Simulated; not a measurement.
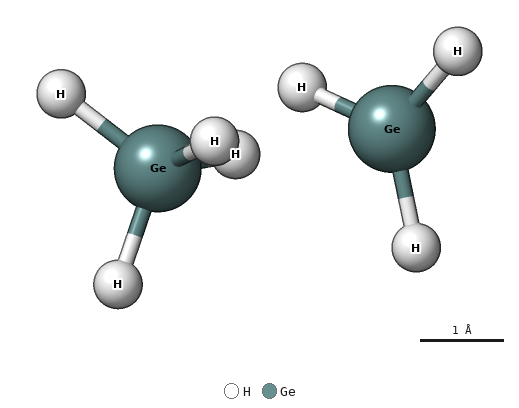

**Figure 1.** The starting structure (ball-and-stick view, seen at a tilt). Sticks mark near contacts. Bond lengths as drawn: Ge–H 1.47 to 1.49 Å.

**Run report: Ge$_{2}$H$_{7}$, geometry relaxation**

System: Ge$_{2}$H$_{7}$, multiplicity 2.
Method: UKS PBE0-D4/def2-SVP.

The input holds or restrains some coordinates. Forces given for the steps count only the free coordinates. Figures and captions count atoms from 1; the log counts them from 0 in places.

**Input file**
```yaml
crystal:
  periodic: [false, false, false]
  atoms:
    - {symbol: H, position_ang: [-0.015300, 0.081900, 0.476200]}
    - {symbol: Ge, position_ang: [-0.052700, 0.285000, 1.953000]}
    - {symbol: Ge, position_ang: [0.065900, -0.356500, -2.445000]}
    - {symbol: H, position_ang: [-0.273900, 1.718500, 2.263400]}
    - {symbol: H, position_ang: [-1.154200, -0.511400, 2.547000]}
    - {symbol: H, position_ang: [1.231900, -0.145400, 2.557100]}
    - {symbol: H, position_ang: [1.530100, -0.288900, -2.414100]}
    - {symbol: H, position_ang: [-0.719700, 0.862200, -2.661500]}
    - {symbol: H, position_ang: [-0.612100, -1.645300, -2.276100]}
basis:
  gaussian: {orbitals: def2-SVP}
magnetization: {spin_polarized: true, initial_magnetization: 1}
hamiltonian: {xc: pbe0, dispersion: d4}
relax: {f_tol: 0.04, max_steps: 150, escape_saddle: false, constraints: [{distance: [0, 2]}, {distance: [0, 1]}]}
```

Run on 8 threads of Arm Neoverse V2, 23 GiB of memory available, shared host.

Command:
```bash
dft run in.yaml --threads 8 --pin off --events-out ev --progress --plain --max-ram 19148MiB
```

**The program's output**
```
Functional definition: PBE0
  name "PBE0"
  cite "Adamo & Barone, J. Chem. Phys. 110, 6158 (1999) doi:10.1063/1.478522"
  cite "Perdew, Burke & Ernzerhof, Phys. Rev. Lett. 77, 3865 (1996) doi:10.1103/PhysRevLett.77.3865"
  parent pbe
  parameter a = 0.25
  parameter kappa = 0.804
  parameter beta = 0.06672455060314922
  exchange = (1 - a)*pbe_x(kappa = kappa, mu = beta*pi^2/3) + a*exact_x
  correlation = pbe_c(beta = beta)
1073 factors; integrals over basis functions are off by at most 3.4e-4 eV
mean field evaluation 1: about -113118.8366 eV, gradient 1.3e1 eV
mean field evaluation 2: about -113119.1268 eV, gradient 1.0e1 eV
mean field evaluation 4: about -113119.3012 eV, gradient 2.1e-1 eV
mean field evaluation 8: about -113119.3068 eV, gradient 1.1e-2 eV
mean field -113119.30678707 eV, -4157.0578494046 hartree, gradient 1.9e-5 eV, S^2 0.754595; 0 other end points of the search recorded, 0 dependent functions left out
the calculation of the forces begins
reference -113119.30681937 eV, -4157.0578505917 hartree; 36, 35 occupied and 63, 64 virtual orbitals, 1073 factors
relax step   1: F+E_penalty+E_count = -113119.40309857 eV  Δ(F+E_penalty+E_count) = +0.000e0 eV  max|allowed force component| = 1.120e0 eV/Å  Δτ_max = 0.0000 Å  (25 SCF iters, accepted)
  distance H 0 - Ge 2 held at 2.955029 Å   reaction = +2.7701e-1 eV/Å
  distance H 0 - Ge 1 held at 1.491170 Å   reaction = -3.0739e-1 eV/Å
these checks for a lower state are left out or cut short: starts, cluster_reference, orbital_swaps, neighbouring_geometries, increment
1073 factors; integrals over basis functions are off by at most 3.5e-4 eV
mean field evaluation 16: about -113119.4495 eV, gradient 2.7e0 eV
mean field -113119.47203113 eV, -4157.0639220119 hartree, gradient 4.9e-5 eV, S^2 0.754957; 0 other end points of the search recorded, 0 dependent functions left out
the calculation of the forces begins
reference -113119.47206353 eV, -4157.0639232028 hartree; 36, 35 occupied and 63, 64 virtual orbitals, 1073 factors
relax step   2: F+E_penalty+E_count = -113119.56821877 eV  Δ(F+E_penalty+E_count) = -1.651e-1 eV  max|allowed force component| = 2.257e-1 eV/Å  Δτ_max = 0.0459 Å  (26 SCF iters, accepted)
  distance H 0 - Ge 2 held at 2.955029 Å   reaction = +1.2433e-3 eV/Å
  distance H 0 - Ge 1 held at 1.491170 Å   reaction = -8.2628e-1 eV/Å
these checks for a lower state are left out or cut short: starts, cluster_reference, orbital_swaps, neighbouring_geometries, increment
1073 factors; integrals over basis functions are off by at most 3.5e-4 eV
mean field -113119.48192700 eV, -4157.0642856785 hartree, gradient 4.5e-5 eV, S^2 0.755028; 0 other end points of the search recorded, 0 dependent functions left out
the calculation of the forces begins
reference -113119.48195942 eV, -4157.0642868698 hartree; 36, 35 occupied and 63, 64 virtual orbitals, 1073 factors
relax step   3: F+E_penalty+E_count = -113119.57818362 eV  Δ(F+E_penalty+E_count) = -9.965e-3 eV  max|allowed force component| = 5.185e-2 eV/Å  Δτ_max = 0.0155 Å  (25 SCF iters, accepted)
  distance H 0 - Ge 2 held at 2.955029 Å   reaction = -1.5350e-1 eV/Å
  distance H 0 - Ge 1 held at 1.491170 Å   reaction = -1.0249e0 eV/Å
these checks for a lower state are left out or cut short: starts, cluster_reference, orbital_swaps, neighbouring_geometries, increment
1073 factors; integrals over basis functions are off by at most 3.9e-4 eV
mean field evaluation 32: about -113119.5694 eV, gradient 2.7e-5 eV
mean field -113119.56942513 eV, -4157.0675011755 hartree, gradient 2.7e-5 eV, S^2 0.753053; 0 other end points of the search recorded, 0 dependent functions left out
the calculation of the forces begins
reference -113119.56945712 eV, -4157.0675023511 hartree; 36, 35 occupied and 63, 64 virtual orbitals, 1073 factors
relax step   4: F+E_penalty+E_count = -113119.66760918 eV  Δ(F+E_penalty+E_count) = -8.943e-2 eV  max|allowed force component| = 5.399e-1 eV/Å  Δτ_max = 0.1530 Å  (28 SCF iters, accepted)
  distance H 0 - Ge 2 held at 2.955029 Å   reaction = -5.3958e-1 eV/Å
  distance H 0 - Ge 1 held at 1.491170 Å   reaction = -1.4089e0 eV/Å
these checks for a lower state are left out or cut short: starts, cluster_reference, orbital_swaps, neighbouring_geometries, increment
1073 factors; integrals over basis functions are off by at most 4.6e-4 eV
mean field -113119.68828787 eV, -4157.0718693005 hartree, gradient 2.0e-5 eV, S^2 0.751609; 0 other end points of the search recorded, 0 dependent functions left out
the calculation of the forces begins
reference -113119.68831947 eV, -4157.0718704618 hartree; 36, 35 occupied and 63, 64 virtual orbitals, 1073 factors
relax step   5: F+E_penalty+E_count = -113119.78955589 eV  Δ(F+E_penalty+E_count) = -1.219e-1 eV  max|allowed force component| = 1.366e-1 eV/Å  Δτ_max = 0.2000 Å  (28 SCF iters, accepted)
  distance H 0 - Ge 2 held at 2.955029 Å   reaction = +2.0745e-1 eV/Å
  distance H 0 - Ge 1 held at 1.491170 Å   reaction = -7.8435e-1 eV/Å
these checks for a lower state are left out or cut short: starts, cluster_reference, orbital_swaps, neighbouring_geometries, increment
1073 factors; integrals over basis functions are off by at most 4.4e-4 eV
mean field -113119.69693937 eV, -4157.0721872373 hartree, gradient 3.7e-5 eV, S^2 0.751770; 0 other end points of the search recorded, 0 dependent functions left out
the calculation of the forces begins
reference -113119.69697108 eV, -4157.0721884026 hartree; 36, 35 occupied and 63, 64 virtual orbitals, 1073 factors
relax step   6: F+E_penalty+E_count = -113119.79755607 eV  Δ(F+E_penalty+E_count) = -8.000e-3 eV  max|allowed force component| = 3.318e-2 eV/Å  Δτ_max = 0.0385 Å  (28 SCF iters, accepted)
  distance H 0 - Ge 2 held at 2.955029 Å   reaction = -3.7922e-2 eV/Å
  distance H 0 - Ge 1 held at 1.491170 Å   reaction = -8.8920e-1 eV/Å
```

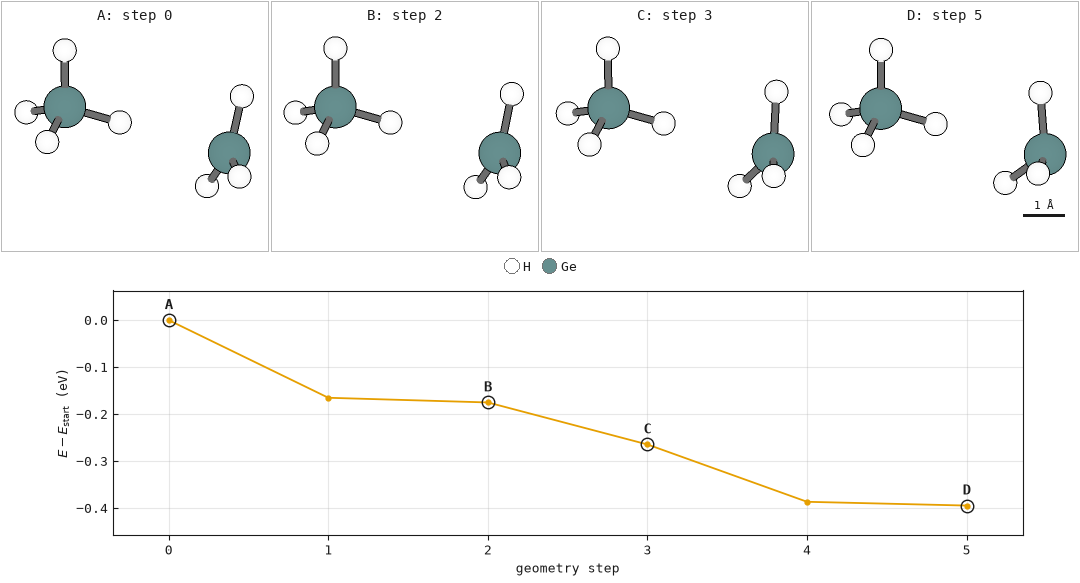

**Figure 2.** Frames of the restrained relaxation (ball-and-stick view, seen at a tilt) above the curves, on which the letters mark them (the first geometry is step 0 here and step 1 in the log).

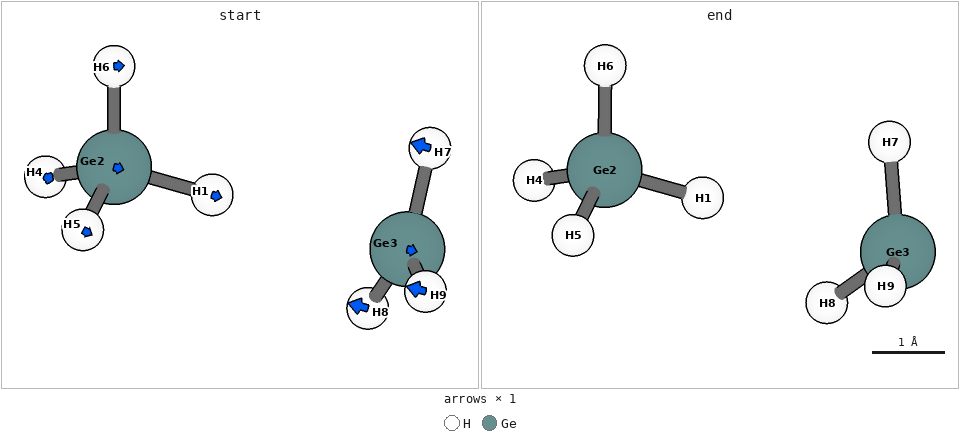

**Figure 3.** Before (left) and after (right) the restrained relaxation, at one scale (ball-and-stick view, seen at a tilt). The blue arrows give the displacements, at true length. Over 5 geometry steps the energy falls by 0.394 eV. The largest force component goes from 1.1 to 0.033 eV/Å. The largest moves after the best rigid fit, 0.32 Å, are those of H7 and H8. Largest moves by element: H 0.32 Å, Ge 0.16 Å. Distances before and after: Ge3–H7 1.466 → 1.543 Å, Ge2–H4 1.483 → 1.536 Å. Among the angles that change: H7–Ge3–H8 120.0° → 111.4°. (Atoms are counted from 1 in the order of the input.)

```
1073 factors; integrals over basis functions are off by at most 4.4e-4 eV
mean field -113119.69693937 eV, -4157.0721872373 hartree, gradient 3.7e-5 eV, S^2 0.751770; 1 other end points of the search recorded, 0 dependent functions left out
the calculation of the forces begins
reference -113119.69697108 eV, -4157.0721884026 hartree; 36, 35 occupied and 63, 64 virtual orbitals, 1073 factors
Total energy: -113119.79758778 eV, -4157.0758859981 hartree
Atom 0 at    -0.011307     0.059844     0.318900 Å, force     0.022020    -0.118455    -0.861077 eV/Å
Atom 1 at    -0.048485     0.262768     1.795730 Å, force    -0.021003     0.117358     0.862817 eV/Å
Atom 2 at     0.072223    -0.380879    -2.601885 Å, force     0.003790    -0.004724    -0.055953 eV/Å
Atom 3 at    -0.278858     1.749725     2.104628 Å, force    -0.004428     0.017856     0.008856 eV/Å
Atom 4 at    -1.190433    -0.567840     2.400294 Å, force    -0.016194    -0.007308     0.011362 eV/Å
Atom 5 at     1.286122    -0.184535     2.410614 Å, force     0.018248    -0.004649     0.010509 eV/Å
Atom 6 at     1.526993    -0.246128    -2.104660 Å, force    -0.033185     0.001565     0.005483 eV/Å
Atom 7 at    -0.731362     0.912390    -2.350412 Å, force     0.018964    -0.023645     0.011755 eV/Å
Atom 8 at    -0.624893    -1.605244    -1.973211 Å, force     0.011788     0.022003     0.006247 eV/Å
Dipole moment:    -0.000518     0.003104     0.018105 e Å
```

**Trajectory as extended XYZ (Å, eV, eV/Å), 6 frames, from step=1 to step=6**
```
9
Properties=species:S:1:pos:R:3:forces:R:3 step=1 energy=-113119.40310
H    -0.0153    0.0819    0.4762    0.0229  -0.1248  -0.9125
Ge   -0.0527    0.2850    1.9530    0.0008  -0.0052  -0.0290
Ge    0.0659   -0.3565   -2.4450    0.0030  -0.0082  -0.0592
H    -0.2739    1.7185    2.2634   -0.1605   1.0416   0.1885
H    -1.1542   -0.5114    2.5470   -0.8025  -0.5858   0.3954
H     1.2319   -0.1454    2.5571    0.9380  -0.3190   0.4029
H     1.5301   -0.2889   -2.4141    1.1199   0.0530   0.0324
H    -0.7197    0.8622   -2.6615   -0.6020   0.9346  -0.1568
H    -0.6121   -1.6453   -2.2761   -0.5196  -0.9861   0.1383
9
Properties=species:S:1:pos:R:3:forces:R:3 step=2 energy=-113119.56822
H    -0.0153    0.0814    0.4734    0.0232  -0.1265  -0.9227
Ge   -0.0526    0.2845    1.9502   -0.0180   0.0981   0.7152
Ge    0.0660   -0.3569   -2.4478    0.0034  -0.0152  -0.1017
H    -0.2806    1.7631    2.2547   -0.0287   0.1857   0.0592
H    -1.1901   -0.5401    2.5478   -0.1409  -0.0987   0.0954
H     1.2747   -0.1622    2.5583    0.1631  -0.0522   0.0967
H     1.5722   -0.2861   -2.4081    0.2257   0.0136   0.0248
H    -0.7426    0.8982   -2.6625   -0.1223   0.1916  -0.0133
H    -0.6318   -1.6818   -2.2660   -0.1055  -0.1965   0.0463
9
Properties=species:S:1:pos:R:3:forces:R:3 step=3 energy=-113119.57818
H    -0.0149    0.0794    0.4609    0.0228  -0.1244  -0.9070
Ge   -0.0523    0.2827    1.9377   -0.0246   0.1336   0.9711
Ge    0.0665   -0.3588   -2.4603    0.0060  -0.0297  -0.1955
H    -0.2816    1.7697    2.2568   -0.0002   0.0018  -0.0079
H    -1.1951   -0.5435    2.5515   -0.0021  -0.0027  -0.0071
H     1.2803   -0.1640    2.5620    0.0028  -0.0021  -0.0071
H     1.5841   -0.2841   -2.3986   -0.0053   0.0077   0.0510
H    -0.7495    0.9097   -2.6548    0.0004   0.0047   0.0519
H    -0.6376   -1.6910   -2.2551    0.0002   0.0111   0.0508
9
Properties=species:S:1:pos:R:3:forces:R:3 step=4 energy=-113119.66761
H    -0.0125    0.0650    0.3739    0.0216  -0.1181  -0.8596
Ge   -0.0500    0.2699    1.8504   -0.0356   0.1928   1.3966
Ge    0.0697   -0.3723   -2.5474    0.0141  -0.0810  -0.5319
H    -0.2814    1.7724    2.1910    0.0478  -0.3083  -0.1295
H    -1.2031   -0.5596    2.4902    0.2315   0.1572  -0.1884
H     1.2931   -0.1776    2.5006   -0.2663   0.0808  -0.1905
H     1.5976   -0.2604   -2.2488   -0.5399   0.0005   0.1547
H    -0.7635    0.9470   -2.5071    0.2833  -0.4217   0.2451
H    -0.6498   -1.6842   -2.1029    0.2436   0.4977   0.1034
9
Properties=species:S:1:pos:R:3:forces:R:3 step=5 energy=-113119.78956
H    -0.0093    0.0565    0.2995    0.0196  -0.1156  -0.8509
Ge   -0.0472    0.2595    1.7764   -0.0270   0.1281   0.9078
Ge    0.0718   -0.3852   -2.6212    0.0142   0.0837   0.3320
H    -0.2804    1.7474    2.0897    0.0069  -0.0141  -0.0078
H    -1.1923   -0.5687    2.3840    0.0183   0.0034  -0.0085
H     1.2897   -0.1864    2.3933   -0.0195   0.0031  -0.0057
H     1.5183   -0.2402   -2.0676   -0.1364  -0.0308  -0.1337
H    -0.7272    0.9132   -2.3133    0.0715  -0.1366  -0.1074
H    -0.6234   -1.5961   -1.9409    0.0523   0.0786  -0.1258
9
Properties=species:S:1:pos:R:3:forces:R:3 step=6 energy=-113119.79756
H    -0.0113    0.0598    0.3189    0.0220  -0.1185  -0.8611
Ge   -0.0485    0.2628    1.7957   -0.0210   0.1174   0.8628
Ge    0.0722   -0.3809   -2.6019    0.0038  -0.0047  -0.0560
H    -0.2789    1.7497    2.1046   -0.0044   0.0179   0.0089
H    -1.1904   -0.5678    2.4003   -0.0162  -0.0073   0.0114
H     1.2861   -0.1845    2.4106    0.0182  -0.0046   0.0105
H     1.5270   -0.2461   -2.1047   -0.0332   0.0016   0.0055
H    -0.7314    0.9124   -2.3504    0.0190  -0.0236   0.0118
H    -0.6249   -1.6052   -1.9732    0.0118   0.0220   0.0062
```

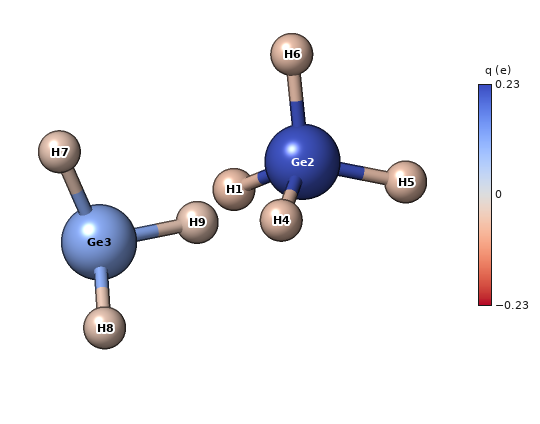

**Figure 4.** Mulliken charges, as the colour of each atom (ball-and-stick view, seen at a tilt; atoms are numbered from 1 in the order of the input). By element: H −0.05 to −0.04 and Ge +0.11 to +0.22 e.

**Summary**

| quantity | value |
| --- | --- |
| outcome | converged under the restraints of the input |
| total energy | −113119.7976 eV |
| mean-field energy | −113119.6970 eV |
| dispersion energy | −0.1006 eV |
| ⟨S²⟩ | 0.752 |
| SCF solution under orbital rotations | stable |
| largest force (length of the vector) at the end, held atoms and coordinates included | 0.871 eV/Å |
| dipole moment | 0.09 D |
| wall time | 6.5 s (CPU time 41 s) |
| peak memory | 0.33 GiB |
